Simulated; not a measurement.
# Infrared lines of SrO

SrO, cubic, space group Fm3̄m (No. 225); a = 5.191 Å. The modes were computed with PBE by linear response, at the computed lattice constants. Each line is drawn with a width of 6 cm⁻¹, chosen for the plot; the lines are those of transverse modes, and the longitudinal ones of polar modes lie higher.

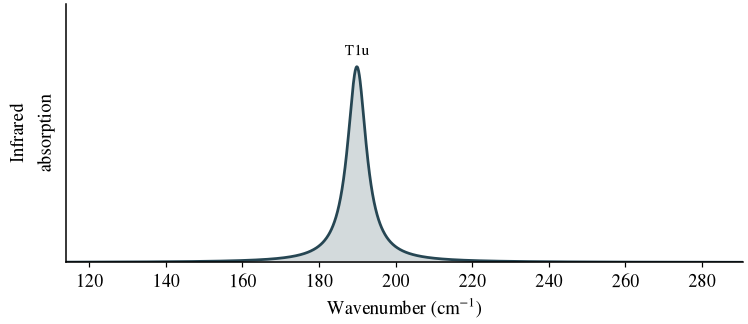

With two atoms in the primitive cell there are 3 optical modes. The two transverse ones lie at 189.9 cm⁻¹; the longitudinal one is lifted by its electric field. The vibrations raise the dielectric constant from 3.77 (electrons alone) to 20.9. By the Lyddane–Sachs–Teller relation the longitudinal partner of the single infrared mode then lies at 447 cm⁻¹.

The run (DFPT phonons, PBE, SrO, 2 atoms, k-mesh 8×8×8, cutoff 1142.9 eV) took 14 s on 4 threads of AMD EPYC 9R14 (Zen 4), shared host.
